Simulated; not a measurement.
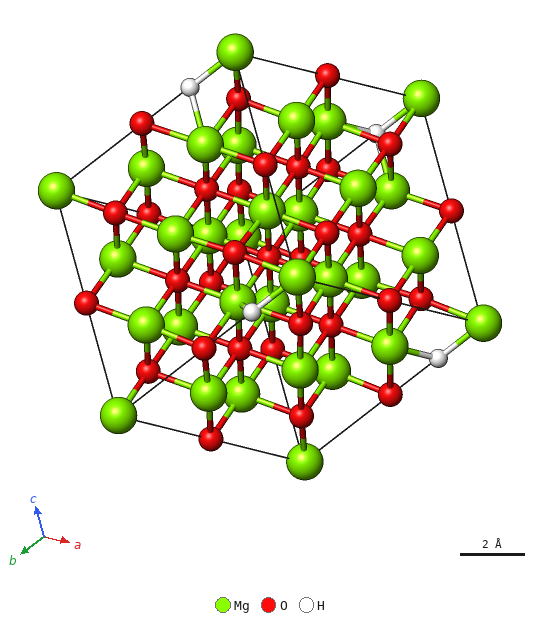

Fig. 1: The structure as given in the input (ball-and-stick view of the cell of the calculation, seen at an oblique angle).

## Mg16HO16 (charge +1): geometry relaxation (part 1 of 3)

Mg16HO16 (defect cell, 33 atoms in the cell, total charge +1), computed with DFT, r2SCAN, plane waves, PAW, no spin polarisation.

The structure derives from a Materials Project entry.

Input
```yaml
crystal:
  lattice:
    - [-4.2535896552, -4.2535896552, 4.2535896552]
    - [4.2535896552, 4.2535896552, 4.2535896552]
    - [-4.2535896552, 4.2535896552, -4.2535896552]
  atoms:
    - { symbol: Mg, position: [0.7486196128, 0.5002551793, 0.748850973] }
    - { symbol: Mg, position: [-0.0002751736, 0.5007671589, 0.5017169534] }
    - { symbol: Mg, position: [0.7490682458, 0.7478550449, 0.4981877494] }
    - { symbol: Mg, position: [0.2564345762, 0.5045219278, 0.2546120711] }
    - { symbol: Mg, position: [-0.0002715495, 0.7513954808, 0.2510936624] }
    - { symbol: Mg, position: [0.7486014638, -0.0014957453, 0.2505792861] }
    - { symbol: Mg, position: [0.5014713395, 0.5007494894, -4.35697e-05] }
    - { symbol: Mg, position: [0.2508677402, 0.7513968569, -3.9608e-05] }
    - { symbol: Mg, position: [-0.0047994171, -0.009518342, -0.004911433] }
    - { symbol: Mg, position: [0.7436210778, 0.2500963011, 0.0008652267] }
    - { symbol: Mg, position: [0.4979588765, 0.7478492893, 0.7492974349] }
    - { symbol: Mg, position: [0.2503578494, -0.0014872653, 0.7488375227] }
    - { symbol: Mg, position: [-0.0001766581, 0.2499154667, 0.7452213568] }
    - { symbol: Mg, position: [0.4979535634, -0.0010313313, 0.4981818059] }
    - { symbol: Mg, position: [0.2508645278, 0.2496381905, 0.5017114563] }
    - { symbol: Mg, position: [0.5014918053, 0.2496379929, 0.2510936184] }
    - { symbol: O, position: [0.0036979257, 0.5176825528, 0.0046983696] }
    - { symbol: O, position: [0.2505629445, 0.5004690763, 0.7518580996] }
    - { symbol: O, position: [-0.000267033, 0.7506958261, 0.7491222428] }
    - { symbol: O, position: [0.4986593185, 0.4977146325, 0.4988918915] }
    - { symbol: O, position: [0.2478190599, 0.7485555671, 0.4988864714] }
    - { symbol: O, position: [-0.0002652852, -0.0011985972, 0.5010296232] }
    - { symbol: O, position: [0.7516345465, 0.5004700215, 0.2507990813] }
    - { symbol: O, position: [0.4986581241, 0.7485664693, 0.24805245] }
    - { symbol: O, position: [0.2505533636, 0.0015348519, 0.2507883224] }
    - { symbol: O, position: [0.0001790921, 0.2508635925, 0.2655120334] }
    - { symbol: O, position: [0.748888144, 0.7506932726, -3.37636e-05] }
    - { symbol: O, position: [0.5008005635, -0.0011993541, -3.74384e-05] }
    - { symbol: O, position: [0.2626433865, 0.247967945, 0.0013679836] }
    - { symbol: O, position: [0.7312028747, -0.0176024316, 0.7323914332] }
    - { symbol: O, position: [0.5007953037, 0.2496250358, 0.749123694] }
    - { symbol: O, position: [0.7488876272, 0.2496251814, 0.5010212869] }
    - { symbol: H, position: [0.0017837579, 0.2488029487, -0.0008814883] }
  host:
    lattice:
      - [0.0, 2.1267948276, 2.1267948276]
      - [2.1267948276, 0.0, 2.1267948276]
      - [2.1267948276, 2.1267948276, 0.0]
    atoms:
      - { symbol: Mg, position: [0.0, 0.0, 0.0] }
      - { symbol: O, position: [0.5, 0.5, 0.5] }
total_charge: 1
basis:
  xc_grid: 2
kpoints:
  mp_grid: { grid: [2, 2, 2], shift: [0.5, 0.5, 0.5] }
hamiltonian:
  xc: r2scan
scf:
  occupations: { method: gaussian, width: 0.02 }
output:
  forces: true
  eigenvalues: true
relax:
  adjacent_minimum: "off"
  f_tol: 0.03
  max_steps: 40
```

Run on 8 threads of Arm Neoverse V2, 24 GiB of memory available, shared host.

Run as:
```bash
dft run input.yaml --threads 8 --pin off --max-ram 16384MiB --backend cpu --events-out ev --progress --plain --runs-dir out
```

The program's output
```
Engine: dft, aarch64-unknown-linux-gnu
Pseudopotentials: kind: paw
Pseudopotential: Mg, paw, valence charge 10, recommended cutoff 500 eV (meta_gga), Mg.paw
Pseudopotential: O, paw, valence charge 6, recommended cutoff 500 eV (meta_gga), O.paw
Pseudopotential: H, paw, valence charge 1, recommended cutoff 500 eV (meta_gga), H.paw
Functional definition: r2SCAN
  parameter k0 = 0.174
  parameter k1 = 0.065
  parameter a1 = 4.9479
  exchange = r2scan_x(k0 = k0, k1 = k1, a1 = a1)
  correlation = r2scan_c
Crystal: 33 atoms, lattice volume = 307.841 Å³
Basis set: ecut = 500 eV, 7803 PW (Γ), exchange–correlation on 108×108×108 points (8 copies of the dense FFT grid, shifted against one another)
Bands: 161, of which v1, the nominal top of the filled ones, is band 128 counted from 1 (127 counted from 0)
Symmetry: 1 space group operations
Space group: P1 (ITA 1), of the structure as read, at distance tolerance 6.8e-5 Å
k-points: 4 of 8 (time reversal used)
Non-local potential: Mg, projectors of the file, l = 0: 3, l = 1: 2, l = 2: 1
Non-local potential: O, projectors of the file, l = 0: 2, l = 1: 2, l = 2: 1
Non-local potential: H, projectors of the file, l = 0: 2, l = 1: 1
PAW form: soft (Blöchl's): semilocal exchange-correlation on the pseudo side does not see the compensation charge
PAW frozen core: Mg, regenerated for the run's functional (the file was generated under x = pbe(κ = 0.804, μ = 0.2195149727645171), c = pbe(β = 0.06672455060314922))
PAW frozen core: O, regenerated for the run's functional (the file was generated under x = pbe(κ = 0.804, μ = 0.2195149727645171), c = pbe(β = 0.06672455060314922))
PAW one-centre angular grid: Mg, 302 points (default); XC on 224 Gauss nodes
PAW one-centre angular grid: O, 302 points (default); XC on 160 Gauss nodes
PAW one-centre angular grid: H, 302 points (default); XC on 160 Gauss nodes
Initial density: superposition of atomic densities (neutral atoms scaled as one to the charged cell's electrons: chi_scale 0, normalization atom), corrected by the library's trained network
Initial wavefunctions: pseudopotential atomic-orbital guess
Functional: x = r2scan, c = r2scan; τ floored in thin density (d = 2e-4 eV/Å³)
SCF iter   1: F=—  HF=-39994.472287 eV  |F-HF|=—  |Δ(HF+E_count)|=         —  Δρ=2.96e-2  dr2=3.35e0  dr2_τ=1.07e0  ethr=1.77e-3  ⟨swp⟩=6.0  Hψ=2485  notcnv=0  defer=13
preconditioner: auto → Resta (q_TF=auto, 2.646 Å⁻¹)  ε∞=3.0  [insulator: Δε(μ)=3.605 eV  Ē_g=16.871 eV  σ=0.020 eV  W_gap=1.00  n_scr=86 (ndim 8)  ℏωp=23.9 eV  f_vac=0.000  D(μ)=0.00/eV (n_scr^D=0)  ε∞_Penn≈3.0]
SCF iter   2: F=—  HF=-39994.694904 eV  |F-HF|=—  |Δ(HF+E_count)|=   2.23e-1  Δρ=1.32e-2  dr2=5.68e-1  dr2_τ=1.78e-2  ethr=1.31e-3  ⟨swp⟩=2.0  Hψ=968  notcnv=0  defer=100
SCF iter   3: F=—  HF=-39994.553289 eV  |F-HF|=—  |Δ(HF+E_count)|=   1.42e-1  Δρ=3.50e-3  dr2=3.55e-2  dr2_τ=3.05e-3  ethr=2.22e-4  ⟨swp⟩=3.0  Hψ=994  notcnv=0  defer=100
SCF iter   4: F=—  HF=-39994.551810 eV  |F-HF|=—  |Δ(HF+E_count)|=   1.48e-3  Δρ=1.97e-3  dr2=8.03e-3  dr2_τ=1.37e-3  ethr=1.39e-5  ⟨swp⟩=2.0  Hψ=1032  notcnv=0  defer=100
SCF iter   5: F=—  HF=-39994.551143 eV  |F-HF|=—  |Δ(HF+E_count)|=   6.67e-4  Δρ=5.40e-4  dr2=7.20e-4  dr2_τ=1.17e-4  ethr=3.14e-6  ⟨swp⟩=2.0  Hψ=832  notcnv=0  defer=100
SCF iter   6: F=—  HF=-39994.551207 eV  |F-HF|=—  |Δ(HF+E_count)|=   6.39e-5  Δρ=2.81e-4  dr2=1.85e-4  dr2_τ=2.75e-5  ethr=2.81e-7  ⟨swp⟩=2.0  Hψ=797  notcnv=0  defer=100
SCF iter   7: F=-39994.551207 eV  HF=-39994.551203 eV  |F-HF|=3.38e-6  |Δ(HF+E_count)|=   3.33e-6  Δρ=8.20e-5  dr2=1.27e-5  dr2_τ=2.15e-6  ethr=8.79e-9  ⟨swp⟩=10.5  Hψ=3648  notcnv=0
SCF 1 converged in 7 iterations: F = -39994.551207 eV  dr2 = 1.27e-5
  greatest PAW one-centre occupation: 1.000 electrons in one spin orbital (limit 2), on the Mg atom at site 13 (counted from 0), in its partial waves of l = 0
relax step   1: F+E_penalty+E_count = -39994.55120687 eV  Δ(F+E_penalty+E_count) = +0.000e0 eV  max|allowed force component| = 1.479e0 eV/Å  Δτ_max = 0.0000 Å  (7 SCF iters, dr2 threshold 2.25e-5 eV, accepted)
Initial density: handed on by an earlier stage of this run
Initial wavefunctions: those handed on with the density
iter 1 solved again at ethr=1.57e-4 eV; its pass at ethr=3.10e-3 eV (dr2=4.02e-1 eV) is discarded
SCF iter   1: F=—  HF=-39995.408489 eV  |F-HF|=—  |Δ(HF+E_count)|=         —  Δρ=1.64e-2  dr2=4.11e-1  dr2_τ=3.44e0  ethr=1.57e-4  ⟨swp⟩=1.8  Hψ=2160  notcnv=0  defer=97
preconditioner: auto → Resta (q_TF=auto, 2.646 Å⁻¹)  ε∞=3.0  [insulator: Δε(μ)=4.037 eV  Ē_g=16.761 eV  σ=0.020 eV  W_gap=1.00  n_scr=86 (ndim 8)  ℏωp=23.9 eV  f_vac=0.000  D(μ)=0.00/eV (n_scr^D=0)  ε∞_Penn≈3.0]
SCF iter   2: F=—  HF=-39995.552991 eV  |F-HF|=—  |Δ(HF+E_count)|=   1.45e-1  Δρ=8.67e-3  dr2=1.10e-1  dr2_τ=1.32e-2  ethr=1.57e-4  ⟨swp⟩=3.0  Hψ=1028  notcnv=0  defer=97
SCF iter   3: F=—  HF=-39995.574043 eV  |F-HF|=—  |Δ(HF+E_count)|=   2.11e-2  Δρ=3.21e-3  dr2=1.82e-2  dr2_τ=4.21e-3  ethr=4.31e-5  ⟨swp⟩=2.8  Hψ=1291  notcnv=0  defer=100
SCF iter   4: F=—  HF=-39995.575751 eV  |F-HF|=—  |Δ(HF+E_count)|=   1.71e-3  Δρ=7.45e-4  dr2=1.17e-3  dr2_τ=8.14e-5  ethr=7.10e-6  ⟨swp⟩=2.0  Hψ=1088  notcnv=0  defer=100
SCF iter   5: F=—  HF=-39995.576162 eV  |F-HF|=—  |Δ(HF+E_count)|=   4.11e-4  Δρ=2.34e-4  dr2=1.17e-4  dr2_τ=1.85e-5  ethr=4.56e-7  ⟨swp⟩=2.0  Hψ=803  notcnv=0  defer=100
SCF iter   6: F=—  HF=-39995.576184 eV  |F-HF|=—  |Δ(HF+E_count)|=   2.23e-5  Δρ=1.09e-4  dr2=3.27e-5  dr2_τ=3.38e-6  ethr=3.91e-8  ⟨swp⟩=8.0  Hψ=2991  notcnv=0
SCF iter   7: F=-39995.576176 eV  HF=-39995.576177 eV  |F-HF|=1.32e-6  |Δ(HF+E_count)|=   6.31e-6  Δρ=3.51e-5  dr2=3.25e-6  dr2_τ=3.60e-7  ethr=1.28e-8  ⟨swp⟩=5.0  Hψ=2077  notcnv=0
SCF 2 converged in 7 iterations: F = -39995.576176 eV  dr2 = 3.25e-6
[... from here on the iterations of each SCF are left out, up to the last one ...]
relax step   2: F+E_penalty+E_count = -39995.57617617 eV  Δ(F+E_penalty+E_count) = -1.025e0 eV  max|allowed force component| = 8.097e-1 eV/Å  Δτ_max = 0.1324 Å  (7 SCF iters, dr2 threshold 1.00e-4 eV, accepted)
preconditioner: auto → Resta (q_TF=auto, 2.646 Å⁻¹)  ε∞=3.0  [insulator: Δε(μ)=5.430 eV  Ē_g=16.757 eV  σ=0.020 eV  W_gap=1.00  n_scr=86 (ndim 8)  ℏωp=23.9 eV  f_vac=0.000  D(μ)=0.00/eV (n_scr^D=0)  ε∞_Penn≈3.0]
SCF 3 converged in 6 iterations: F = -39995.877323 eV  dr2 = 8.97e-6
relax step   3: F+E_penalty+E_count = -39995.87732343 eV  Δ(F+E_penalty+E_count) = -3.011e-1 eV  max|allowed force component| = 3.035e-1 eV/Å  Δτ_max = 0.1145 Å  (6 SCF iters, dr2 threshold 4.10e-5 eV, accepted)
preconditioner: auto → Resta (q_TF=auto, 2.646 Å⁻¹)  ε∞=3.0  [insulator: Δε(μ)=5.169 eV  Ē_g=16.781 eV  σ=0.020 eV  W_gap=1.00  n_scr=86 (ndim 8)  ℏωp=23.9 eV  f_vac=0.000  D(μ)=0.00/eV (n_scr^D=0)  ε∞_Penn≈3.0]
SCF 4 converged in 5 iterations: F = -39995.921794 eV  dr2 = 2.79e-6
relax step   4: F+E_penalty+E_count = -39995.92179383 eV  Δ(F+E_penalty+E_count) = -4.447e-2 eV  max|allowed force component| = 2.263e-1 eV/Å  Δτ_max = 0.0192 Å  (5 SCF iters, dr2 threshold 1.29e-5 eV, accepted)
preconditioner: auto → Resta (q_TF=auto, 2.646 Å⁻¹)  ε∞=3.0  [insulator: Δε(μ)=5.162 eV  Ē_g=16.791 eV  σ=0.020 eV  W_gap=1.00  n_scr=86 (ndim 8)  ℏωp=23.9 eV  f_vac=0.000  D(μ)=0.00/eV (n_scr^D=0)  ε∞_Penn≈3.0]
SCF 5 converged in 6 iterations: F = -39995.971189 eV  dr2 = 8.15e-7
relax step   5: F+E_penalty+E_count = -39995.97118881 eV  Δ(F+E_penalty+E_count) = -4.939e-2 eV  max|allowed force component| = 4.868e-1 eV/Å  Δτ_max = 0.0688 Å  (6 SCF iters, dr2 threshold 7.20e-6 eV, accepted)
preconditioner: auto → Resta (q_TF=auto, 2.646 Å⁻¹)  ε∞=3.0  [insulator: Δε(μ)=5.421 eV  Ē_g=16.806 eV  σ=0.020 eV  W_gap=1.00  n_scr=86 (ndim 8)  ℏωp=23.9 eV  f_vac=0.000  D(μ)=0.00/eV (n_scr^D=0)  ε∞_Penn≈3.0]
SCF 6 converged in 6 iterations: F = -39996.123670 eV  dr2 = 1.33e-6
relax step   6: F+E_penalty+E_count = -39996.12366968 eV  Δ(F+E_penalty+E_count) = -1.525e-1 eV  max|allowed force component| = 9.481e-1 eV/Å  Δτ_max = 0.1058 Å  (6 SCF iters, dr2 threshold 1.00e-4 eV, accepted)
preconditioner: auto → Resta (q_TF=auto, 2.646 Å⁻¹)  ε∞=3.0  [insulator: Δε(μ)=6.432 eV  Ē_g=16.876 eV  σ=0.020 eV  W_gap=1.00  n_scr=86 (ndim 8)  ℏωp=23.9 eV  f_vac=0.000  D(μ)=0.00/eV (n_scr^D=0)  ε∞_Penn≈3.0]
SCF 7 converged in 6 iterations: F = -39996.877892 eV  dr2 = 7.08e-6
relax step   7: F+E_penalty+E_count = -39996.87789215 eV  Δ(F+E_penalty+E_count) = -7.542e-1 eV  max|allowed force component| = 1.804e0 eV/Å  Δτ_max = 0.1950 Å  (6 SCF iters, dr2 threshold 1.00e-4 eV, accepted)
preconditioner: auto → Resta (q_TF=auto, 2.646 Å⁻¹)  ε∞=3.0  [insulator: Δε(μ)=6.565 eV  Ē_g=17.012 eV  σ=0.020 eV  W_gap=1.00  n_scr=86 (ndim 8)  ℏωp=23.9 eV  f_vac=0.000  D(μ)=0.00/eV (n_scr^D=0)  ε∞_Penn≈3.0]
SCF 8 converged in 6 iterations: F = -39996.664572 eV  dr2 = 3.83e-6
relax step   8: F+E_penalty+E_count = -39996.66457191 eV  Δ(F+E_penalty+E_count) = +2.133e-1 eV  max|allowed force component| = 6.366e0 eV/Å  Δτ_max = 0.1951 Å  (6 SCF iters, dr2 threshold 1.00e-4 eV, rejected (line search))
preconditioner: auto → Resta (q_TF=auto, 2.646 Å⁻¹)  ε∞=3.0  [insulator: Δε(μ)=6.472 eV  Ē_g=16.885 eV  σ=0.020 eV  W_gap=1.00  n_scr=86 (ndim 8)  ℏωp=23.9 eV  f_vac=0.000  D(μ)=0.00/eV (n_scr^D=0)  ε∞_Penn≈3.0]
SCF 9 converged in 8 iterations: F = -39997.177495 eV  dr2 = 1.45e-8
relax step   9: F+E_penalty+E_count = -39997.17749483 eV  Δ(F+E_penalty+E_count) = -2.996e-1 eV  max|allowed force component| = 1.420e0 eV/Å  Δτ_max = 0.0950 Å  (8 SCF iters, accepted)
preconditioner: auto → Resta (q_TF=auto, 2.646 Å⁻¹)  ε∞=3.0  [insulator: Δε(μ)=6.538 eV  Ē_g=16.937 eV  σ=0.020 eV  W_gap=1.00  n_scr=86 (ndim 8)  ℏωp=23.9 eV  f_vac=0.000  D(μ)=0.00/eV (n_scr^D=0)  ε∞_Penn≈3.0]
SCF 10 converged in 5 iterations: F = -39997.335938 eV  dr2 = 4.08e-6
relax step  10: F+E_penalty+E_count = -39997.33593758 eV  Δ(F+E_penalty+E_count) = -1.584e-1 eV  max|allowed force component| = 9.210e-1 eV/Å  Δτ_max = 0.1000 Å  (5 SCF iters, dr2 threshold 1.00e-4 eV, accepted)
preconditioner: auto → Resta (q_TF=auto, 2.646 Å⁻¹)  ε∞=3.0  [insulator: Δε(μ)=6.549 eV  Ē_g=16.953 eV  σ=0.020 eV  W_gap=1.00  n_scr=86 (ndim 8)  ℏωp=23.9 eV  f_vac=0.000  D(μ)=0.00/eV (n_scr^D=0)  ε∞_Penn≈3.0]
SCF 11 converged in 5 iterations: F = -39997.461544 eV  dr2 = 1.25e-5
relax step  11: F+E_penalty+E_count = -39997.46154352 eV  Δ(F+E_penalty+E_count) = -1.256e-1 eV  max|allowed force component| = 2.905e-1 eV/Å  Δτ_max = 0.1500 Å  (5 SCF iters, dr2 threshold 1.00e-4 eV, accepted)
preconditioner: auto → Resta (q_TF=auto, 2.646 Å⁻¹)  ε∞=3.0  [insulator: Δε(μ)=6.531 eV  Ē_g=16.959 eV  σ=0.020 eV  W_gap=1.00  n_scr=86 (ndim 8)  ℏωp=23.9 eV  f_vac=0.000  D(μ)=0.00/eV (n_scr^D=0)  ε∞_Penn≈3.0]
SCF 12 converged in 5 iterations: F = -39997.487570 eV  dr2 = 7.85e-6
relax step  12: F+E_penalty+E_count = -39997.48757002 eV  Δ(F+E_penalty+E_count) = -2.603e-2 eV  max|allowed force component| = 2.834e-2 eV/Å  Δτ_max = 0.1032 Å  (5 SCF iters, dr2 threshold 8.39e-6 eV, accepted)
preconditioner: auto → Resta (q_TF=auto, 2.646 Å⁻¹)  ε∞=3.0  [insulator: Δε(μ)=6.522 eV  Ē_g=16.958 eV  σ=0.020 eV  W_gap=1.00  n_scr=86 (ndim 8)  ℏωp=23.9 eV  f_vac=0.000  D(μ)=0.00/eV (n_scr^D=0)  ε∞_Penn≈3.0]
SCF 13 converged in 4 iterations: F = -39997.487574 eV  dr2 = 1.11e-8
relax step  13: F+E_penalty+E_count = -39997.48757353 eV  Δ(F+E_penalty+E_count) = -3.512e-6 eV  max|allowed force component| = 2.754e-2 eV/Å  Δτ_max = 0.0000 Å  (4 SCF iters, accepted)
iter 1 solved again at ethr=4.33e-12 eV; its pass at ethr=3.10e-3 eV (dr2=1.11e-8 eV) is discarded
SCF iter   1: F=—  HF=-39997.487574 eV  |F-HF|=—  |Δ(HF+E_count)|=         —  Δρ=2.31e-6  dr2=1.11e-8  dr2_τ=1.89e-9  ethr=4.33e-12  ⟨swp⟩=1.0  Hψ=1785  notcnv=0
SCF iter   2: F=-39997.487574 eV  HF=-39997.487574 eV  |F-HF|=7.28e-10  |Δ(HF+E_count)|=  6.11e-10  Δρ=8.38e-7  dr2=1.77e-9  dr2_τ=2.86e-10  ethr=4.33e-12  ⟨swp⟩=3.0  Hψ=1428  notcnv=0
SCF 14 converged in 2 iterations: F = -39997.487574 eV  dr2 = 1.77e-9
```

Cost: the run behind this (33 atoms in its input) took 80 s of wall time on 8 threads of Arm Neoverse V2. The machine was shared, and the program was a development build.
